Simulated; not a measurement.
Run report: Hf23ReN24, geometry relaxation (part 1 of 4)

- system: Hf23ReN24 (defect cell, 48 atoms in the cell)
- method: DFT PBE, scalar-relativistic, plane waves, PAW, spin-polarised

The structure derives from a Materials Project entry.

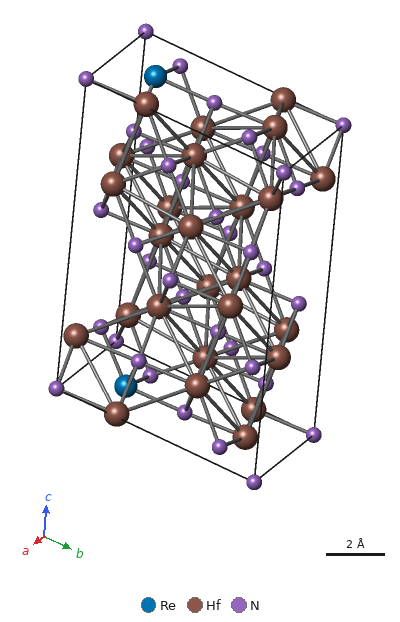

*The starting structure (ball-and-stick view of the cell of the calculation, seen slightly off an axis).*

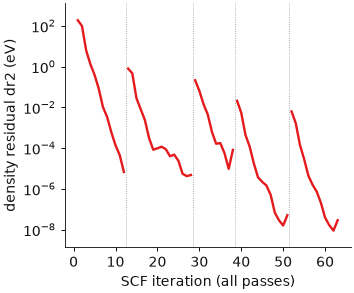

*Convergence of the self-consistent field: density residual dr2 against the SCF iteration. The dotted lines part the SCF passes of the relaxation: geometry steps, rejected trials and re-solves on a re-selected basis.*

The 5 passes take 10 to 16 iterations each, 63 in all.

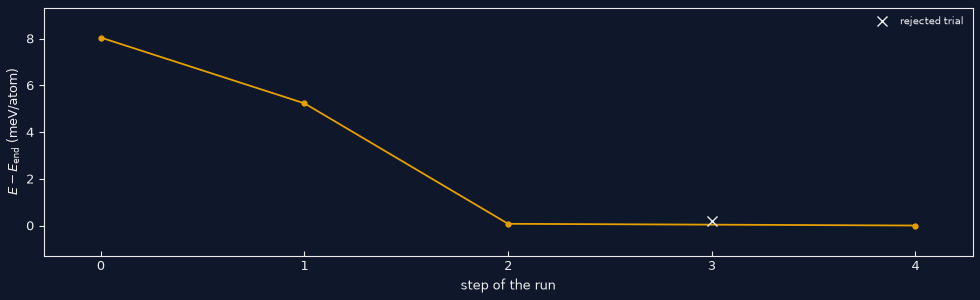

*Progress of the relaxation, step by step (the first geometry is step 0 here and step 1 in the log).*

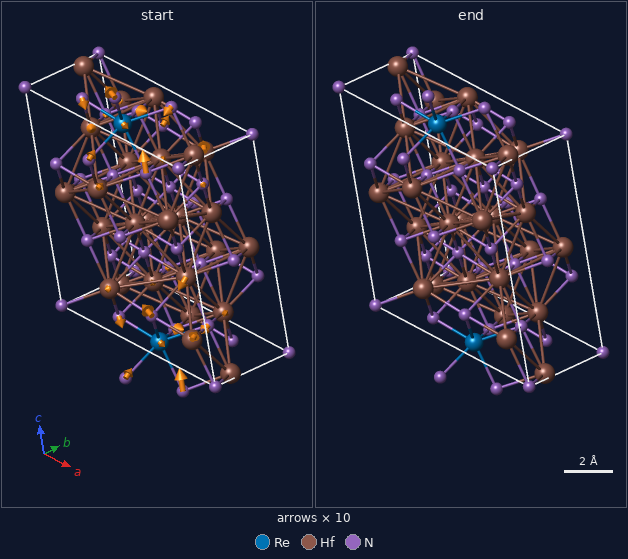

*Before (left) and after (right) the relaxation, at one scale (ball-and-stick view of the cell of the calculation, with bonded neighbours outside it, seen slightly off an axis). The orange arrows give the displacements, magnified 10 times.*

After 4 geometry steps the energy has fallen by 8.0 meV per atom. Largest force component: 1 eV/Å at the start, 0.016 eV/Å at the end. The line search rejected the trial step at point 3 (counted from 0) and went back. N35 moves most: 0.10 Å. By element the largest moves are N 0.10 Å, Hf 0.08 Å, Re 0.03 Å. The cell doesn't change. Among the contacts that change: Re1–N35 2.338 → 2.211 Å, Hf22–N35 2.218 → 2.331 Å, Hf3–Hf6 3.195 → 3.101 Å, Hf3–N28 2.339 → 2.247 Å. Among the angles that change: Re1–N39–Hf17 174.6° → 178.5°, Re1–N39–Hf15 90.4° → 94.2°, Hf6–N39–Hf15 89.0° → 92.3°. (Atoms are counted from 1 in the order of the input.)

The input and output of the run follow.

The input:
```yaml
crystal:
  lattice:
    - [-4.700862, 2.714044, 5.416768]
    - [4.700862, -2.714044, 5.416768]
    - [4.700862, 8.142132, -5.416767]
  atoms:
    - { symbol: Re, position: [0.5360198441, 0.2109088024, 0.0007488833], spin: 0.5 }
    - { symbol: Hf, position: [0.041667, 0.708333, 0.0] }
    - { symbol: Hf, position: [0.8700125369, 0.036071364, 0.1613627431] }
    - { symbol: Hf, position: [0.3786028394, 0.5398605101, 0.167591712] }
    - { symbol: Hf, position: [0.208334, 0.875, 0.333333] }
    - { symbol: Hf, position: [0.708728132, 0.380189207, 0.3354059438] }
    - { symbol: Hf, position: [0.541667, 0.708333, 0.5] }
    - { symbol: Hf, position: [0.041667, 0.208333, 0.5] }
    - { symbol: Hf, position: [0.875, 0.541666, 0.666667] }
    - { symbol: Hf, position: [0.3743642683, 0.0397815909, 0.6684559109] }
    - { symbol: Hf, position: [0.209061151, 0.3772783256, 0.8338897424] }
    - { symbol: Hf, position: [0.7107034062, 0.8712223224, 0.8334496186] }
    - { symbol: Hf, position: [0.958333, 0.291667, 0.0] }
    - { symbol: Hf, position: [0.458333, 0.791667, 0.0] }
    - { symbol: Hf, position: [0.291666, 0.125, 0.166667] }
    - { symbol: Hf, position: [0.791666, 0.625, 0.166667] }
    - { symbol: Hf, position: [0.625, 0.958334, 0.333333] }
    - { symbol: Hf, position: [0.125, 0.458334, 0.333333] }
    - { symbol: Hf, position: [0.958333, 0.791667, 0.5] }
    - { symbol: Hf, position: [0.458333, 0.291667, 0.5] }
    - { symbol: Hf, position: [0.291666, 0.625, 0.666667] }
    - { symbol: Hf, position: [0.791666, 0.125, 0.666667] }
    - { symbol: Hf, position: [0.625, 0.458334, 0.833333] }
    - { symbol: Hf, position: [0.125, 0.958334, 0.833333] }
    - { symbol: "N", position: [0.0, 0.0, 0.0] }
    - { symbol: "N", position: [0.4950859719, 0.496896576, -0.0040875644], spin: 0.5 }
    - { symbol: "N", position: [0.333333, 0.833333, 0.166667] }
    - { symbol: "N", position: [0.8288234863, 0.3392452374, 0.1639454909], spin: 0.5 }
    - { symbol: "N", position: [0.666667, 0.666667, 0.333333] }
    - { symbol: "N", position: [0.166667, 0.166667, 0.333333] }
    - { symbol: "N", position: [0.0, 0.5, 0.5] }
    - { symbol: "N", position: [0.5, 0.0, 0.5] }
    - { symbol: "N", position: [0.333333, 0.333333, 0.666667] }
    - { symbol: "N", position: [0.833333, 0.833333, 0.666667] }
    - { symbol: "N", position: [0.6685364821, 0.1667203762, 0.8300409538], spin: 0.5 }
    - { symbol: "N", position: [0.166667, 0.666667, 0.833333] }
    - { symbol: "N", position: [0.253006076, 0.2503519497, 0.0028695125], spin: 0.5 }
    - { symbol: "N", position: [0.75, 0.75, 0.0] }
    - { symbol: "N", position: [0.5875211459, 0.0774440043, 0.1591512307], spin: 0.5 }
    - { symbol: "N", position: [0.083333, 0.583333, 0.166667] }
    - { symbol: "N", position: [0.916667, 0.916667, 0.333333] }
    - { symbol: "N", position: [0.416667, 0.416667, 0.333333] }
    - { symbol: "N", position: [0.25, 0.75, 0.5] }
    - { symbol: "N", position: [0.75, 0.25, 0.5] }
    - { symbol: "N", position: [0.583333, 0.583333, 0.666667] }
    - { symbol: "N", position: [0.083333, 0.083333, 0.666667] }
    - { symbol: "N", position: [0.916667, 0.416667, 0.833333] }
    - { symbol: "N", position: [0.4160497275, 0.9165882777, 0.8349533417], spin: 0.5 }
magnetization:
  spin_polarized: true
basis:
  ecutwfc: 420
  fft_grid_basis: typed
kpoints:
  mp_grid: { grid: [2, 2, 2] }
hamiltonian:
  xc: pbe
  pseudopotentials: { kind: paw }
scf:
  occupations: { method: gaussian, width: 0.05 }
output:
  forces: true
  stress: false
  eigenvalues: false
  bader: false
  write_density: false
  volumetric_format: npy
  populations: true
relax:
  adjacent_minimum: "off"
  max_steps: 30
  f_tol: 0.05
```

Launch command:
```bash
dft run input.yaml --threads 8 --pin off --max-ram 16384MiB --backend cpu --events-out ev --progress --plain --runs-dir out
```

Log:
```
settings of this run that can trade accuracy for cost: output.eigenvalues: false. Do not mix this run's numbers with those of runs without the same settings; the input reference describes each key
Engine: dft, aarch64-unknown-linux-gnu
Pseudopotentials: kind: paw
Pseudopotential: Re, paw, valence charge 15, recommended cutoff 420 eV (normal), Re.paw
Pseudopotential: Hf, paw, valence charge 26, recommended cutoff 420 eV (normal), Hf.paw
Pseudopotential: N, paw, valence charge 5, recommended cutoff 420 eV (normal), N.paw
Functional definition: PBE
  parameter kappa = 0.804
  parameter beta = 0.06672455060314922
  exchange = pbe_x(kappa = kappa, mu = beta*pi^2/3)
  correlation = pbe_c(beta = beta)
Crystal: 48 atoms, lattice volume = 552.872 Å³
Basis set: ecut = 420 eV, 10751 PW (Γ), exchange–correlation on 108×108×150 points (8 copies of the dense FFT grid, shifted against one another)
Bands: 442, of which v1, the nominal top of the filled ones, is band 367 counted from 1 (366 counted from 0)
Symmetry: 1 space group operations
Space group: P1 (ITA 1), of the structure as read, at distance tolerance 8.2e-5 Å
Magnetic group: BNS 1.1 (UNI 1), of the structure as read, at distance tolerance 8.2e-5 Å
k-points: 8
Non-local potential: Re, projectors of the file, l = 0: 3, l = 1: 2, l = 2: 2, l = 3: 1
Non-local potential: Hf, projectors of the file, l = 0: 3, l = 1: 2, l = 2: 2, l = 3: 3
Non-local potential: N, projectors of the file, l = 0: 2, l = 1: 2, l = 2: 1
PAW form: soft (Blöchl's): semilocal exchange-correlation on the pseudo side does not see the compensation charge
PAW one-centre angular grid: Re, 590 points (default); XC on 64 Gauss nodes
PAW one-centre angular grid: Hf, 590 points (default); XC on 64 Gauss nodes
PAW one-centre angular grid: N, 110 points (default); XC on 64 Gauss nodes
Initial density: superposition of atomic densities (chi_scale 0.1, normalization cell, long waves kept (reshape's long-wave potential 0.42 eV rms))
Starting moments: Σ|m| = 3.5 μB on 7 of 48 sites
Initial wavefunctions: pseudopotential atomic-orbital guess
Functional: x = pbe(κ = 0.804, μ = 0.2195149727645171), c = pbe(β = 0.06672455060314922)
SCF iter   1: F=—  HF=-381745.394731 eV  |F-HF|=—  |Δ(HF+E_count)|=         —  Δρ=4.88e-2 (↑4.88e-2 ↓3.91e-2)  dr2=1.90e2  dr2_m=4.52e-1  M=0.649 μB ∫|m|=1.206 μB  β_m=0.30  ethr=3.10e-3  ⟨swp⟩=5.1  Hψ=20156  notcnv=0  defer=54
Mixer restart at iter 1: flushing history
preconditioner: auto → Kerker (q_TF=auto, 2.860 Å⁻¹)  [metal: Δε(μ)=0.015 eV  Ē_g=18.322 eV  σ=0.050 eV  W_gap=0.16  n_scr=204 (ndim 8)  ℏωp=41.3 eV  f_vac=0.000  D(μ)=7.95/eV (n_scr^D=32)]
spin=Collinear: Kerker preconditioning applied to the charge; magnetization (m = ρ↑ − ρ↓) channel mixes plain (no charge-response kernel on spin).
SCF iter   2: F=—  HF=-381747.441211 eV  |F-HF|=—  |Δ(HF+E_count)|=    2.05e0  Δρ=3.31e-2 (↑3.31e-2 ↓2.70e-2)  dr2=9.90e1  dr2_m=2.96e-1  M=0.538 μB ∫|m|=0.919 μB  β_m=0.59  ethr=3.10e-3  ⟨swp⟩=2.0  Hψ=13758  notcnv=0  defer=1068
SCF iter   3: F=—  HF=-381747.078094 eV  |F-HF|=—  |Δ(HF+E_count)|=   3.63e-1  Δρ=1.08e-2 (↑9.29e-3 ↓1.08e-2)  dr2=6.21e0  dr2_m=1.51e-2  M=0.047 μB ∫|m|=0.375 μB  β_m=0.76  ethr=3.10e-3  ⟨swp⟩=5.1  Hψ=20705  notcnv=0  defer=1107
SCF iter   4: F=—  HF=-381748.976870 eV  |F-HF|=—  |Δ(HF+E_count)|=    1.90e0  Δρ=6.31e-3 (↑5.90e-3 ↓6.31e-3)  dr2=1.32e0  dr2_m=6.19e-4  M=0.006 μB ∫|m|=0.138 μB  β_m=0.68  ethr=8.47e-4  ⟨swp⟩=3.4  Hψ=13414  notcnv=0  defer=1106
SCF iter   5: F=—  HF=-381749.041440 eV  |F-HF|=—  |Δ(HF+E_count)|=   6.46e-2  Δρ=3.33e-3 (↑3.11e-3 ↓3.33e-3)  dr2=3.94e-1  dr2_m=3.33e-4  M=0.005 μB ∫|m|=0.108 μB  β_m=0.70  ethr=1.79e-4  ⟨swp⟩=4.2  Hψ=14026  notcnv=0  defer=1095
SCF iter   6: F=—  HF=-381749.025265 eV  |F-HF|=—  |Δ(HF+E_count)|=   1.62e-2  Δρ=1.35e-3 (↑1.27e-3 ↓1.35e-3)  dr2=8.21e-2  dr2_m=3.57e-4  M=0.010 μB ∫|m|=0.092 μB  β_m=0.73  ethr=5.37e-5  ⟨swp⟩=3.7  Hψ=13555  notcnv=0  defer=1096
SCF iter   7: F=—  HF=-381749.013450 eV  |F-HF|=—  |Δ(HF+E_count)|=         —  Δρ=6.48e-4 (↑6.48e-4 ↓5.99e-4)  dr2=1.04e-2  dr2_m=8.81e-5  M=0.003 μB ∫|m|=0.046 μB  β_m=0.73  ethr=1.12e-5  ⟨swp⟩=3.0  Hψ=10486  notcnv=0  defer=1082
SCF iter   8: F=—  HF=-381749.016077 eV  |F-HF|=—  |Δ(HF+E_count)|=   2.63e-3  Δρ=3.32e-4 (↑3.32e-4 ↓3.04e-4)  dr2=3.38e-3  dr2_m=1.37e-5  M=0.004 μB ∫|m|=0.035 μB  β_m=0.87  ethr=1.42e-6  ⟨swp⟩=2.0  Hψ=12907  notcnv=0  defer=1082
SCF iter   9: F=—  HF=-381749.017031 eV  |F-HF|=—  |Δ(HF+E_count)|=   9.54e-4  Δρ=1.17e-4 (↑1.02e-4 ↓1.17e-4)  dr2=6.01e-4  dr2_m=2.23e-6  M=0.008 μB ∫|m|=0.025 μB  β_m=0.73  ethr=4.61e-7  ⟨swp⟩=2.7  Hψ=13002  notcnv=0  defer=1082
SCF iter  10: F=—  HF=-381749.016837 eV  |F-HF|=—  |Δ(HF+E_count)|=   1.94e-4  Δρ=6.74e-5 (↑5.90e-5 ↓6.74e-5)  dr2=1.37e-4  dr2_m=1.13e-6  M=0.009 μB ∫|m|=0.023 μB  β_m=0.73  ethr=8.20e-8  ⟨swp⟩=2.0  Hψ=12903  notcnv=0  defer=1082
SCF iter  11: F=—  HF=-381749.016812 eV  |F-HF|=—  |Δ(HF+E_count)|=   2.43e-5  Δρ=3.11e-5 (↑3.11e-5 ↓3.09e-5)  dr2=4.57e-5  dr2_m=1.77e-7  M=0.009 μB ∫|m|=0.020 μB  β_m=0.86  ethr=1.87e-8  ⟨swp⟩=2.1  Hψ=12948  notcnv=0  defer=1082
SCF iter  12: F=-381749.016806 eV  HF=-381749.016812 eV  |F-HF|=5.86e-6  |Δ(HF+E_count)|=   6.05e-7  Δρ=1.39e-5 (↑1.39e-5 ↓1.20e-5)  dr2=6.77e-6  dr2_m=5.79e-8  M=0.009 μB ∫|m|=0.017 μB  ethr=6.23e-9  ⟨swp⟩=2.6  Hψ=20115  notcnv=0
WARN: the starting moments were not kept: the SCF closed with an absolute magnetisation of 1.7e-2 μB, where they sum to 3.5 μB in size (7 sites). That is at most 0.1 of that sum. Measured as dr2_m measures the in/out step, that magnetisation stands 9.1e-6 eV from none, at or under the dr2_threshold of 6.3e-5 eV: it is no larger than a step whose dr2_m would equal this threshold. The system may hold no moment; this SCF shows only that its start led to no more than that. To try another start: raise the starting moments (crystal.atoms[].spin, magnetization.per_species, magnetization.initial_magnetization, or on a non-collinear deck that types none of these the spinor_matrix: blocks that start its atoms; where the total moment is fixed, keep their sum and leave initial_magnetization as it is; typed ones take the place of any that the run laid by itself, positive ones on a crystal's lanthanoids without a Hubbard term where scf.initial_density.shell_occupations: [] is typed) or, if the notice of its spin-set hold's release reads "site moments contracting" or "site moments show no strong build", lengthen the hold (scf.mixing.spin_hold: { on: { confirm: 4 } }). Each may lead to a state that holds a moment. A second SCF, from the converged charge density, with the starting moments and any scf.initial_density.shell_occupations laid on it anew, would have followed, and was not run: the deck does not ask for one (magnetization.retry_lost_moments is false, the default). To let it run, set magnetization.retry_lost_moments: true and run the deck again, where that key's refused combinations let it; where memory then withholds it, that run's warning says so.
SCF 1 converged in 12 iterations: F = -381749.016806 eV  dr2 = 6.77e-6
  greatest PAW one-centre occupation: 1.000 electrons in one spin orbital (limit 2), on the Re atom at site 0 (counted from 0), in its partial waves of l = 0
relax step   1: F+E_penalty+E_count = -381749.01680596 eV  Δ(F+E_penalty+E_count) = +0.000e0 eV  max|allowed force component| = 1.041e0 eV/Å  Δτ_max = 0.0000 Å  (12 SCF iters, dr2 threshold 6.25e-5 eV, accepted)
Initial density: handed on by an earlier stage of this run
Starting moments: Σ|m| = 3.5 μB on 7 of 48 sites; this step starts from the density that it was given
Initial wavefunctions: those handed on with the density
iter 1 solved again at ethr=1.10e-4 eV; its pass at ethr=3.10e-3 eV (dr2=8.05e-1 eV) is discarded
```

Time and hardware: the run behind this (48 atoms in its input) needed 13 min on 8 threads of Arm Neoverse N1, with a peak memory of 8.7 GiB. The host was shared with other jobs. The program was a development build.
